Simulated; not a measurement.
**C3N4 (P-6m2): projected density of states**

Wanted for C3N4 (P-6m2): a projected density of states.

Program: an electronic-structure code through its Python package. Level of theory: DFT PBEsol, plane waves, PAW. These are calculated values, not measurements.

**1. Starting point**

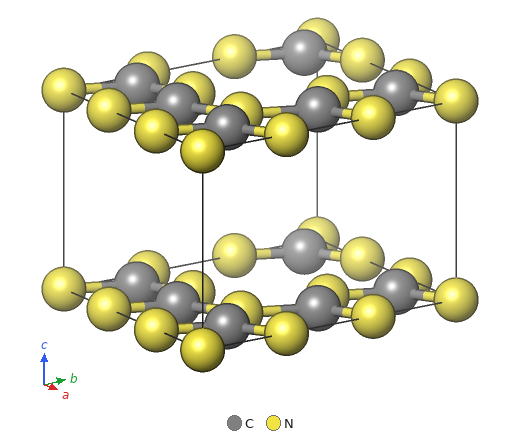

The structure that the script starts from, seen slightly off an axis (carbon grey, nitrogen yellow). Atoms on cell faces are repeated.

The script reads c3n4.extxyz:

```xyz
14
Lattice="7.14164972 0.0 0.0 -3.57082486 6.18485008 0.0 0.0 0.0 3.619417" Properties=species:S:1:pos:R:3 pbc="T T T"
C     4.85105131    1.32247761    0.00000000
C     2.29059848    1.32247761    0.00000000
C     3.57082490    3.53989480    0.00000000
C     2.36058665    5.48611868    0.00000000
C     0.00000004    1.39746273    0.00000000
C    -2.36058658    5.48611868    0.00000000
N     3.57082490    2.06161667    0.00000000
N     1.22201129    6.17287825    0.00000000
N     1.16403895    2.04011813    0.00000000
N    -2.38605013    4.15670371    0.00000000
N     2.38605020    4.15670371    0.00000000
N    -1.16403888    2.04011813    0.00000000
N    -1.22201122    6.17287825    0.00000000
N     0.00000000    0.00000000    0.00000000
```

**2. Script**

pdos_c3n4.py

```python
'''Projected density of states of C3N4.'''

import dft as az
import numpy as np


def main() -> None:
    system = az.Crystal.from_extxyz('c3n4.extxyz')

    calculation = (
        system.calculation()
        .occupations('fixed')  # whole-number filling, right only where there is a gap
        .functional('pbesol')
        .basis(31 * az.Ry)
        .kpoints(6, 6, 6)  # the mesh must be finer for metals
        .scf(extra_bands=34)
        .density_of_states(projected=True, method='smearing', broadening_width=0.15, energy_step=0.1)  # states per eV and cell
    )
    planned = calculation.session().plan(threads=1)
    facts = planned.describe()
    print('plan:', facts['n_bands'], 'bands,', len(facts['kpoints_frac']), 'k-points, plane waves', facts['n_pw_range'], 'grid', facts['fft_dense'])
    outcome = planned.execute()
    summary = outcome.report

    dos = outcome.density_of_states()
    energy = np.asarray(dos.energies_ev) - dos.fermi_ev
    curves = {}
    for site in outcome.projected_density_of_states().sites:
        for shell in site.shells:
            weight = sum(np.sum(curve.g_bin_mean_per_ev, axis=0) for curve in shell.curves)
            name = f'{site.species} {shell.label}'
            curves[name] = curves.get(name, 0) + weight

    step = energy[1] - energy[0]
    windows = [(-10, -5), (-5, 0), (0, 4)]
    print('states by shell in windows of E - E_F (eV):', windows)
    for name, g in curves.items():
        print(f'{name:8s}', ' '.join(f'{step * g[(energy >= a) & (energy < b)].sum():8.3f}' for a, b in windows))
    filled = (energy < 0) & (energy > -10)
    for name, g in curves.items():
        if g[filled].sum() * step > 0.5:
            print(f'centre of {name}: {np.average(energy[filled], weights=g[filled]):.2f} eV')


if __name__ == '__main__':
    main()
```

**3. Running it**

Run with:

```bash
> python pdos_c3n4.py
```

The log of the run:

```text
plan: 66 bands, 28 k-points, plane waves [3084, 3168] grid [48, 48, 25]
states by shell in windows of E - E_F (eV): [(-10, -5), (-5, 0), (0, 4)]
C 2S        0.296    0.082    0.018
C 2P        6.550    2.421    3.365
N 2S        0.187    2.168    0.034
N 2P        7.821   15.610    2.631
centre of C 2P: -6.45 eV
centre of N 2S: -2.95 eV
centre of N 2P: -4.08 eV
```

Run time: 31 s. Hardware: 1 thread of Arm Neoverse V2, shared host; peak memory 0.54 GiB.

**4. Size and end state of the run**

From the engine's report, whether the script printed it or not:

| item | value |
| --- | --- |
| SCF cycles in all | 9 |
| k-points solved | 28 |
| plane waves | 3103 |
| bands | 66 |
| valence electrons | 64 |
| free energy (eV) | -4504.80730 |
| Fermi level (eV) | 3.529 |
| lowest empty less highest filled level on the mesh, by band count (eV) | 0.776 |

**5. The density of states that the run wrote**

From dos.tsv among the run's results, states per cell in windows of 2 eV from the Fermi level (on a coarse mesh the curve is spiky, and it ends where the bands solved end):

| from | to | states |
| --- | --- | --- |
| -10 | -8 | 5.97 |
| -8 | -6 | 6.85 |
| -6 | -4 | 6.97 |
| -4 | -2 | 7.58 |
| -2 | 0 | 8.21 |
| 0 | 2 | 2.95 |
| 2 | 4 | 3.36 |
| 4 | 6 | 5.04 |
| 6 | 8 | 9.88 |

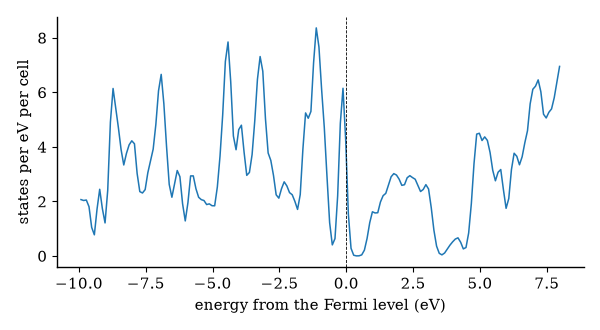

Density of states.

**6. Outcome**

```
       quantity                              value
    free energy  -4504.8073 eV (-321.7720 eV/atom)
gap on the mesh                            0.78 eV
```

**Reading.** On the mesh the gap is 0.78 eV; the true edges may lie between its points. Semilocal functionals usually give gaps below the measured ones. With fixed filling the reported Fermi level is the top filled level among the k-points of the SCF. The crystal has a gap of about 0.78 eV on the mesh; density of states inside it is the tail of the broadening. This cell is a computed structure, which may not be the phase found in nature. Curves are summed over the cell's atoms. Only shells that the potentials hold have channels, so projections don't add up to the total, least of all where a shell is missing (p of most metals); heights and places of peaks move with the mesh. The density of states is complete only as far up as bands were computed. A band centre counts only the states inside the window taken.
